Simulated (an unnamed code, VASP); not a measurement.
# Cross-check of ZnGeP2 between VASP and the unnamed code

Aim: how closely do two programs agree when they are given the same cell, functional and k mesh? The cell is taken from a series of runs on this material, whose earlier steps may have relaxed or scaled it; both programs get it as it stands.

Calculated with the unnamed code; plane waves, with VASP 6.6.1 beside it; dielectric response at PBEsol and single point at PBEsol.

### 1. The starting structure

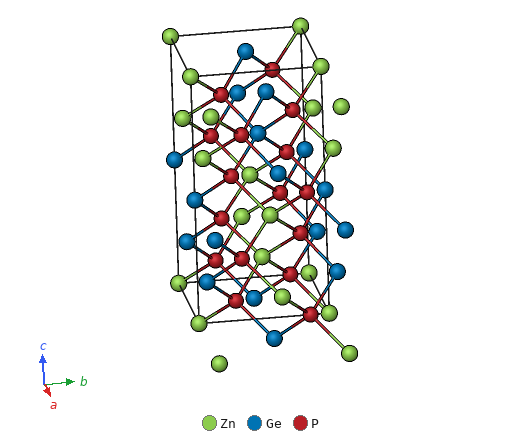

The starting structure, seen slightly off an axis (zinc green, germanium blue, phosphorus red). 2×1×1 cells are drawn. This picture shows the conventional cell, with its axes. Bonds to atoms that aren't drawn are left out. Some periodic images of atoms are drawn too.

### 2. VASP: dielectric response, PBEsol

The response to a field tests empty states and converges slowly with the mesh.

Lines of VASP's logs that name or quote its potential files are left out.

INCAR reads:

```
SYSTEM = ZnGeP2
PREC = Accurate
ENCUT = 410
EDIFF = 1E-08
NELM = 100
ISMEAR = 0
SIGMA = 0.01
LREAL = .FALSE.
ALGO = Normal
GGA = PS
NBANDS = 44
LORBIT = 11
LWAVE = .FALSE.
LCHARG = .FALSE.
KPAR = 2
ISIF = 2
LEPSILON = .TRUE.
```

POSCAR reads:

```
ZnGeP2
1.0
   -2.7300000000      2.7300000000      5.3800000000
    2.7300000000     -2.7300000000      5.3800000000
    2.7300000000      2.7300000000     -5.3800000000
Zn Ge P
2 2 4
Direct
    0.0000000000      0.0000000000      0.0000000000
    0.7500000000      0.2500000000      0.5000000000
    0.5000000000      0.5000000000      0.0000000000
    0.2500000000      0.7500000000      0.5000000000
    0.3750000000      0.3890000000      0.5140000000
    0.6110000000      0.1250000000      0.9860000000
    0.8750000000      0.8610000000      0.4860000000
    0.1390000000      0.6250000000      0.0140000000
```

KPOINTS reads:

```
Automatic mesh
0
Gamma
6 6 6
0 0 0
```

PAW data sets: Zn, Ge_d and P (PBE family, release 64).

The run is started by

```
> mpirun -np 2 vasp_std
```

Numbers of over 12 decimals in the logs are rounded to 6 here.

Log:

```text
[banner, memory and clock lines left out]
running    2 mpi-ranks, on    1 nodes
 distrk:  each k-point on    1 cores,    2 groups
 distr:  one band on    1 cores,    1 groups

 POSCAR found type information on POSCAR ZnGeP
 POSCAR found :  3 types and       8 ions
|                                                                             |
|               ----> ADVICE to this user running VASP <----                  |
|                                                                             |
|     You enforced a specific xc type in the INCAR file but a different       |
|     [... a line on the potential file left out ...]
|     I HOPE YOU KNOW WHAT YOU ARE DOING!                                     |
|                                                                             |

 LDA part: xc-table for (Slater+PW92), standard interpolation
 POSCAR, INCAR and KPOINTS ok, starting setup
 FFT: planning ... GRIDC
 FFT: planning ... GRID_SOFT
 FFT: planning ... GRID
 WAVECAR not read
 entering main loop
       N       E                     dE             d eps       ncg     rms          rms(c)
DAV:   1     0.623811228748E+03    0.62381E+03   -0.29177E+04  3160   0.264E+03
DAV:   2     0.721833103162E+02   -0.55163E+03   -0.53425E+03  2640   0.729E+02
DAV:   3    -0.322764722185E+02   -0.10446E+03   -0.10293E+03  2908   0.190E+02
DAV:   4    -0.387784418102E+02   -0.65020E+01   -0.64748E+01  3236   0.538E+01
DAV:   5    -0.389312268141E+02   -0.15279E+00   -0.15264E+00  3136   0.887E+00    0.102E+01
DAV:   6    -0.377358222000E+02    0.11954E+01   -0.34665E+00  3576   0.375E+01    0.696E+00
DAV:   7    -0.376805508453E+02    0.55271E-01   -0.22972E+00  3124   0.824E+00    0.310E+00
DAV:   8    -0.376614880332E+02    0.19063E-01   -0.77784E-02  3348   0.197E+00    0.126E+00
DAV:   9    -0.376577732752E+02    0.37148E-02   -0.24118E-02  3620   0.152E+00    0.182E-01
DAV:  10    -0.376577160370E+02    0.57238E-04   -0.26256E-03  3316   0.658E-01    0.888E-02
DAV:  11    -0.376578374049E+02   -0.12137E-03   -0.53259E-04  3144   0.174E-01    0.546E-02
DAV:  12    -0.376578594190E+02   -0.22014E-04   -0.49121E-05  3064   0.716E-02    0.149E-02
DAV:  13    -0.376578639714E+02   -0.45524E-05   -0.95600E-06  3376   0.190E-02    0.354E-03
DAV:  14    -0.376578642849E+02   -0.31346E-06   -0.15406E-06  3204   0.119E-02    0.205E-03
DAV:  15    -0.376578643299E+02   -0.45007E-07   -0.17149E-07  2892   0.287E-03    0.507E-04
DAV:  16    -0.376578643082E+02    0.21679E-07   -0.18880E-08  2048   0.163E-03    0.341E-04
DAV:  17    -0.376578642885E+02    0.19691E-07   -0.84151E-09  1712   0.145E-03    0.687E-05
DAV:  18    -0.376578642956E+02   -0.70304E-08   -0.17662E-09  1600   0.347E-04
   1 F= -.37657864E+02 E0= -.37657864E+02  d E =-.568214E-41
 Linear response reoptimize wavefunctions to high precision
DAV:   1    -0.376578642961E+02   -0.48567E-09   -0.40623E-10  1596   0.125E-04
DAV:   2    -0.376578642961E+02   -0.74579E-10   -0.89702E-11  1592   0.672E-05
 Linear response G [H, r] |phi>, progress :
  Direction:   1
       N       E                     dE             d eps       ncg     rms
RMM:   1    -0.108837376284E+03   -0.10884E+03    0.51982E+03  2900   0.976E+02
RMM:   2    -0.178413364975E+03   -0.69576E+02   -0.16824E+02  5799   0.543E+01
RMM:   3    -0.180830731166E+03   -0.24174E+01   -0.13848E+01  6165   0.125E+01
RMM:   4    -0.180880154931E+03   -0.49424E-01   -0.46431E-01  6158   0.258E+00
RMM:   5    -0.180882499861E+03   -0.23449E-02   -0.41066E-02  6150   0.679E-01
RMM:   6    -0.180883987829E+03   -0.14880E-02   -0.67556E-03  6203   0.191E-01
RMM:   7    -0.180883938159E+03    0.49670E-04    0.14878E-03  6288   0.632E-02
RMM:   8    -0.180884078843E+03   -0.14068E-03    0.35064E-04  6344   0.285E-02
RMM:   9    -0.180884114962E+03   -0.36119E-04    0.67528E-05  6242   0.195E-02
RMM:  10    -0.180884097991E+03    0.16971E-04   -0.60664E-04  6158   0.171E-02
RMM:  11    -0.180884102992E+03   -0.50007E-05   -0.76256E-04  6042   0.165E-02
RMM:  12    -0.180884084041E+03    0.18951E-04    0.27411E-05  5996   0.163E-02
RMM:  13    -0.180884116198E+03   -0.32157E-04   -0.12247E-03  5934   0.164E-02
 Linear response G [H, r] |phi>, progress :
  Direction:   2
       N       E                     dE             d eps       ncg     rms
RMM:   1    -0.108910071345E+03   -0.10891E+03    0.52101E+03  2893   0.974E+02
RMM:   2    -0.175869903255E+03   -0.66960E+02   -0.17465E+02  5792   0.544E+01
RMM:   3    -0.178691679473E+03   -0.28218E+01   -0.16409E+01  6150   0.127E+01
RMM:   4    -0.178736089559E+03   -0.44410E-01   -0.46530E-01  6161   0.264E+00
RMM:   5    -0.178741145588E+03   -0.50560E-02   -0.38182E-02  6142   0.706E-01
RMM:   6    -0.178743482205E+03   -0.23366E-02   -0.61739E-03  6168   0.203E-01
RMM:   7    -0.178743611174E+03   -0.12897E-03    0.36202E-03  6205   0.658E-02
[...]
RMM:   9    -0.179954434302E+03    0.15383E-03    0.17322E-03  6356   0.197E-02
RMM:  10    -0.179954856783E+03   -0.42248E-03   -0.47921E-03  6196   0.166E-02
RMM:  11    -0.179954872799E+03   -0.16016E-04   -0.42341E-03  6094   0.156E-02
RMM:  12    -0.179954764115E+03    0.10868E-03   -0.26796E-03  6004   0.154E-02
RMM:  13    -0.179954695104E+03    0.69012E-04   -0.31417E-03  6001   0.153E-02
 Linear response to external field (no local field effect), progress :
  Direction:   1
[...]
Linear response to external field (no local field effect), progress :
  Direction:   3
       N       E                     dE             d eps       ncg     rms          rms(c)
RMM:   1    -0.731853971559E+00   -0.73185E+00    0.22415E+01  2966   0.313E+01
RMM:   2    -0.533181348931E+01   -0.46000E+01   -0.14354E+00  5822   0.386E+00
RMM:   3    -0.541252220023E+01   -0.80709E-01   -0.17284E-01  5587   0.916E-01
RMM:   4    -0.541556654858E+01   -0.30443E-02   -0.14841E-02  5733   0.260E-01
RMM:   5    -0.541580385653E+01   -0.23731E-03   -0.21736E-03  5751   0.766E-02
RMM:   6    -0.541585505775E+01   -0.51201E-04   -0.36194E-04  5730   0.248E-02
RMM:   7    -0.541586436193E+01   -0.93042E-05   -0.78195E-05  5777   0.879E-03
RMM:   8    -0.541586566393E+01   -0.13020E-05   -0.35211E-05  5651   0.327E-03
RMM:   9    -0.541586591605E+01   -0.25211E-06   -0.22604E-04  5428   0.156E-03
RMM:  10    -0.541586593179E+01   -0.15746E-07   -0.98018E-05  4809   0.997E-04
RMM:  11    -0.541586588957E+01    0.42226E-07   -0.46324E-05  4424   0.839E-04
RMM:  12    -0.541586590378E+01   -0.14213E-07   -0.68844E-05  4245   0.772E-04
RMM:  13    -0.541586585722E+01    0.46557E-07   -0.75006E-05  4108   0.750E-04
RMM:  14    -0.541586589118E+01   -0.33963E-07   -0.63718E-05  4068   0.740E-04
RMM:  15    -0.541586583853E+01    0.52650E-07   -0.77144E-05  4041   0.738E-04
 change of polarisation eV/A/(eV/A) component  3 :    -0.850    -0.464    10.832
 dielectric tensor                  component  3 :    -0.959    -0.524    13.221
 Linear response to external field, progress :
  Direction:   1
       N       E                     dE             d eps       ncg     rms          rms(c)
RMM:   1    -0.723095646081E+00   -0.72310E+00    0.21875E+01  6671   0.311E+01
RMM:   2    -0.512445418793E+01   -0.44014E+01   -0.13288E+00 13311   0.391E+00    0.314E+00
RMM:   3    -0.498327710748E+01    0.14118E+00   -0.34030E-01 12790   0.193E+00    0.169E+00
RMM:   4    -0.507824246848E+01   -0.94965E-01   -0.27071E-01 13553   0.157E+00    0.449E-01
RMM:   5    -0.511925613960E+01   -0.41014E-01   -0.18887E-02 13026   0.447E-01    0.169E-01
RMM:   6    -0.514187175154E+01   -0.22616E-01   -0.21778E-03 13264   0.151E-01    0.573E-02
RMM:   7    -0.514708836159E+01   -0.52166E-02   -0.32129E-04 13065   0.608E-02    0.184E-02
RMM:   8    -0.514866130759E+01   -0.15729E-02   -0.11511E-04 12892   0.237E-02    0.684E-03
RMM:   9    -0.514867851796E+01   -0.17210E-04    0.50164E-05 12567   0.822E-03    0.131E-03
RMM:  10    -0.514877214877E+01   -0.93631E-04    0.63517E-05 12898   0.373E-03    0.105E-03
RMM:  11    -0.514877593274E+01   -0.37840E-05   -0.31509E-06 13030   0.174E-03    0.336E-04
RMM:  12    -0.514877544514E+01    0.48760E-06    0.56914E-06 13659   0.114E-03    0.104E-04
RMM:  13    -0.514877756457E+01   -0.21194E-05   -0.15681E-05 12388   0.804E-04    0.611E-05
RMM:  14    -0.514877797506E+01   -0.41049E-06   -0.65569E-06 11052   0.714E-04    0.290E-05
RMM:  15    -0.514877833545E+01   -0.36039E-06   -0.27870E-05  9639   0.685E-04    0.968E-06
 change of polarisation eV/A/(eV/A) component  1 :     9.756     0.022    -0.477
 dielectric tensor                  component  1 :    12.007     0.025    -0.539
 Linear response to external field, progress :
  Direction:   2
       N       E                     dE             d eps       ncg     rms          rms(c)
RMM:   1    -0.723097617771E+00   -0.72310E+00    0.21875E+01  6671   0.311E+01
RMM:   2    -0.512434967259E+01   -0.44013E+01   -0.13203E+00 13306   0.391E+00    0.314E+00
RMM:   3    -0.498326727749E+01    0.14108E+00   -0.34397E-01 12789   0.193E+00    0.169E+00
RMM:   4    -0.507832204258E+01   -0.95055E-01   -0.27270E-01 13559   0.157E+00    0.449E-01
RMM:   5    -0.511915528316E+01   -0.40833E-01   -0.18867E-02 13039   0.446E-01    0.169E-01
RMM:   6    -0.514198138711E+01   -0.22826E-01   -0.25549E-03 13252   0.150E-01    0.567E-02
RMM:   7    -0.514711487652E+01   -0.51335E-02   -0.41921E-04 13068   0.602E-02    0.184E-02
RMM:   8    -0.514868889318E+01   -0.15740E-02   -0.13597E-04 12888   0.235E-02    0.660E-03
RMM:   9    -0.514871431755E+01   -0.25424E-04   -0.35654E-05 12574   0.812E-03    0.127E-03
RMM:  10    -0.514880023547E+01   -0.85918E-04   -0.37033E-05 12925   0.364E-03    0.101E-03
RMM:  11    -0.514880419061E+01   -0.39551E-05   -0.15721E-05 13056   0.173E-03    0.337E-04
RMM:  12    -0.514880330017E+01    0.89043E-06   -0.34759E-05 13715   0.115E-03    0.105E-04
RMM:  13    -0.514880517557E+01   -0.18754E-05   -0.39715E-05 12243   0.818E-04    0.611E-05
RMM:  14    -0.514880611305E+01   -0.93748E-06   -0.45107E-05 10946   0.733E-04    0.282E-05
RMM:  15    -0.514880598536E+01    0.12770E-06   -0.44790E-05  9462   0.706E-04    0.944E-06
 change of polarisation eV/A/(eV/A) component  2 :    -0.876     9.756    -0.005
 dielectric tensor                  component  2 :    -0.988    12.008    -0.005
 Linear response to external field, progress :
  Direction:   3
       N       E                     dE             d eps       ncg     rms          rms(c)
RMM:   1    -0.731853753771E+00   -0.73185E+00    0.22415E+01  4549   0.313E+01
RMM:   2    -0.533177751337E+01   -0.45999E+01   -0.14350E+00  8956   0.386E+00    0.316E+00
RMM:   3    -0.521791513637E+01    0.11386E+00   -0.29464E-01  8593   0.187E+00    0.174E+00
RMM:   4    -0.534164262468E+01   -0.12373E+00   -0.26516E-01  9159   0.169E+00    0.368E-01
RMM:   5    -0.537715864245E+01   -0.35516E-01   -0.15959E-02  8813   0.481E-01    0.812E-02
RMM:   6    -0.539268349366E+01   -0.15525E-01   -0.18390E-03  8954   0.164E-01    0.385E-02
RMM:   7    -0.539394579558E+01   -0.12623E-02   -0.17588E-04  8631   0.533E-02    0.728E-03
RMM:   8    -0.539533518693E+01   -0.13894E-02    0.38199E-06  8819   0.192E-02    0.432E-03
RMM:   9    -0.539513487173E+01    0.20032E-03    0.17527E-06  8728   0.728E-03    0.867E-04
RMM:  10    -0.539522284227E+01   -0.87971E-04    0.35406E-05  8712   0.275E-03    0.498E-04
RMM:  11    -0.539524829837E+01   -0.25456E-04   -0.28803E-06  8941   0.147E-03    0.139E-04
RMM:  12    -0.539524182242E+01    0.64760E-05   -0.65117E-06  8928   0.949E-04    0.541E-05
RMM:  13    -0.539524123960E+01    0.58282E-06   -0.16702E-06  7689   0.770E-04    0.164E-05
RMM:  14    -0.539524156142E+01   -0.32182E-06    0.85656E-08  6335   0.695E-04    0.697E-06
 change of polarisation eV/A/(eV/A) component  3 :    -0.667     0.002    10.207
 dielectric tensor                  component  3 :    -0.753     0.002    12.516
 Born effective charges drift removed
```

OUTCAR, selected parts (step 2):

```text
ion  position               nearest neighbor table
   1  0.000  0.000  0.000-   7 2.40   6 2.40   8 2.40   5 2.40
   2  0.750  0.250  0.500-   6 2.40   5 2.40   7 2.40   8 2.40
   3  0.500  0.500  0.000-   5 2.31   6 2.31   7 2.31   8 2.31
   4  0.250  0.750  0.500-   5 2.31   6 2.31   7 2.31   8 2.31
   5  0.375  0.389  0.514-   3 2.31   4 2.31   2 2.40   1 2.40
   6  0.611  0.125  0.986-   3 2.31   4 2.31   2 2.40   1 2.40
   7  0.875  0.861  0.486-   3 2.31   4 2.31   1 2.40   2 2.40
   8  0.139  0.625  0.014-   3 2.31   4 2.31   1 2.40   2 2.40

  LATTYP: Found a body centered tetragonal cell.
 ALAT       =     5.4600000000
 C/A-ratio  =     1.9706959707

 Subroutine GETGRP returns: Found  8 space group operations
 (whereof  4 operations were pure point group operations)

The static configuration has the point symmetry S_4 .
 The point group associated with its full space group is D_2d.

 Found     30 irreducible k-points:

   k-points           NKPTS =     30   k-points in BZ     NKDIM =     30   number of bands    NBANDS=     44

   dimension x,y,z NGX =    48 NGY =   48 NGZ =   48
   dimension x,y,z NGXF=    96 NGYF=   96 NGZF=   96

   ENCUT  =  410.0 eV  30.13 Ry    5.49 a.u.  10.93 10.93 10.93*2*pi/ulx,y,z

   NELECT =      72.0000    total number of electrons

 k-points in reciprocal lattice and weights: Automatic mesh
   0.00000000  0.00000000  0.00000000       0.005
   0.16666667  0.00000000 -0.00000000       0.037
   0.33333333  0.00000000 -0.00000000       0.037
   0.50000000  0.00000000  0.00000000       0.019
   0.16666667  0.16666667 -0.00000000       0.037
   0.33333333  0.16666667 -0.00000000       0.074
   0.50000000  0.16666667  0.00000000       0.074
  -0.33333333  0.16666667 -0.00000000       0.074
  -0.16666667  0.16666667  0.00000000       0.019
[...]
-0.33333333 -0.33333333  0.33333333       0.009
   0.50000000  0.50000000  0.50000000       0.005

 average (electrostatic) potential at core
       1 -34.6482       2 -34.6482       3 -74.9789       4 -74.9789       5 -84.0421
       6 -84.0421       7 -84.0421       8 -84.0421

  Total       -0.8959947     -0.8959947     -1.3123353      0.0000000     -0.0000000      0.0000000
  in kB       -8.9505238     -8.9505238    -13.1095516      0.0000000     -0.0000000      0.0000000
  external PRESSURE =     -10.3368664 kB  Pullay stress =       0.0000000 kB

  energy-cutoff  :      410.00
  volume of cell :      160.39
      direct lattice vectors                 reciprocal lattice vectors
    -2.730000000  2.730000000  5.380000000     0.000000000  0.183150183  0.092936803
     2.730000000 -2.730000000  5.380000000     0.183150183  0.000000000  0.092936803
     2.730000000  2.730000000 -5.380000000     0.183150183  0.183150183  0.000000000

 POSITION                                       TOTAL-FORCE (eV/Angst)
 -----------------------------------------------------------------------------------
      0.00000      0.00000      0.00000         0.000000     -0.000000     -0.000000
      0.00000      2.73000      2.69000         0.000000     -0.000000     -0.000000
      0.00000      0.00000      5.38000         0.000000     -0.000000     -0.000000
      2.73000      0.00000      2.69000         0.000000     -0.000000     -0.000000
      1.44144      1.36500      1.34500        -0.696370     -0.000000      0.000000
      1.36500      4.01856     -1.34500         0.000000      0.696370     -0.000000
      1.28856      1.36500      6.72500         0.696370      0.000000     -0.000000
      1.36500     -1.28856      4.03500         0.000000     -0.696370      0.000000
 -----------------------------------------------------------------------------------
    total drift:                                0.000023      0.000023      0.000013

 MACROSCOPIC STATIC DIELECTRIC TENSOR (including local field effects in DFT)
 ------------------------------------------------------
          12.007527     0.000000     0.000000
          -0.000000    12.007527     0.000000
          -0.000000     0.000000    12.516226
 ------------------------------------------------------

 PIEZOELECTRIC TENSOR (including local field effects)  for field in x, y, z        (C/m^2)
          XX          YY          ZZ          XY          YZ          ZX
  --------------------------------------------------------------------------------
  x     0.00000     0.00000     0.00000     0.00000    -0.59310     0.00000
  y     0.00000    -0.00000     0.00000     0.00000     0.00000    -0.59310
  z     0.00000     0.00000     0.00000    -0.65267     0.00000     0.00000

 BORN EFFECTIVE CHARGES (including local field effects) (in |e|, cummulative output)
 ---------------------------------------------------------------------------------
 ion    1
    1     1.77947     0.05779    -0.00000
    2    -0.05779     1.77947     0.00000
    3     0.00000     0.00000     1.56292
 ion    2
    1     1.77947    -0.05779     0.00000
    2     0.05779     1.77947     0.00000
    3     0.00000     0.00000     1.56292
 ion    3
    1     2.06089    -0.20176    -0.00000
    2     0.20176     2.06089     0.00000
    3     0.00000     0.00000     2.29710
 ion    4
    1     2.06089     0.20176     0.00000
    2    -0.20176     2.06089     0.00000
    3     0.00000     0.00000     2.29710
 ion    5
    1    -1.83291     0.00000     0.00000
    2     0.00000    -2.00745     0.11847
    3     0.00000    -0.00429    -1.93001
 ion    6
    1    -2.00745     0.00000    -0.11847
    2     0.00000    -1.83291     0.00000
    3     0.00429     0.00000    -1.93001
 ion    7
    1    -1.83291     0.00000     0.00000
    2     0.00000    -2.00745    -0.11847
    3     0.00000     0.00429    -1.93001
 ion    8
    1    -2.00745     0.00000     0.11847
    2     0.00000    -1.83291     0.00000
    3    -0.00429     0.00000    -1.93001
```

[end of part 1 of 2]

[Lines on the potential files, build, host, timing and source positions are cut from VASP's logs without a mark.]

[Logs are printed without paths, hosts, clocks, repeated set-up lines and the standing remarks that a program may print on its own settings, such as how far it seeks lower states.]

[Hosts, paths, dates, database ids (printed as entryN), source tags and the programs' standing remarks are cut or masked in the printed files.]
